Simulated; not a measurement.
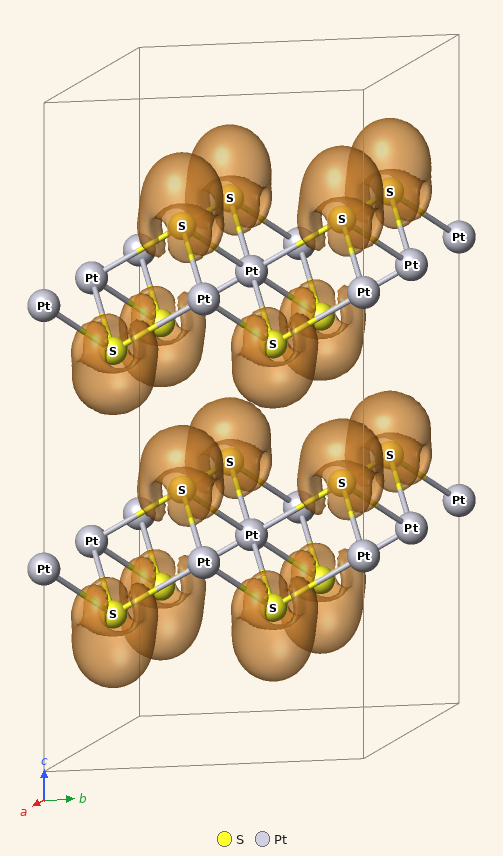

*PtS2 (slab). Isosurface of the ELF at 0.8 (orange), seen slightly off an axis. Only the valence region is drawn (cores and ρ < 0.01 e/Å³ removed). Sticks mark near contacts.*

All numbers below come from an electronic-structure code, DFT PBE+D3(BJ), scalar-relativistic, plane waves, PAW.

Where are the electrons localised?

Answer. The ELF exceeds this value in four regions wrapped around S (the valence shell of each), counted in one cell of 6 atoms. Counts are for one cell; the picture repeats the cell along the surface. Along the contacts the grid gives the following. Pt–S (2.39 Å): the ELF peaks at about 0.90 in the valence shell of S, 0.8 Å from its nucleus, and is about 0.45 at the midpoint.

Does the calculation make it a metal, or give it a gap?

Answer. It is gapped, with a Kohn–Sham gap of 1.4 eV on the k-point mesh, an upper bound to the gap of this method.

Timing: the PBE+D3(BJ) single point behind this (6 atoms in its input) took 14 s (wall time) on one thread of AMD EPYC 7R43 (Zen 3), with a peak memory of 0.48 GiB. The host was shared with other jobs. The program was a development build.
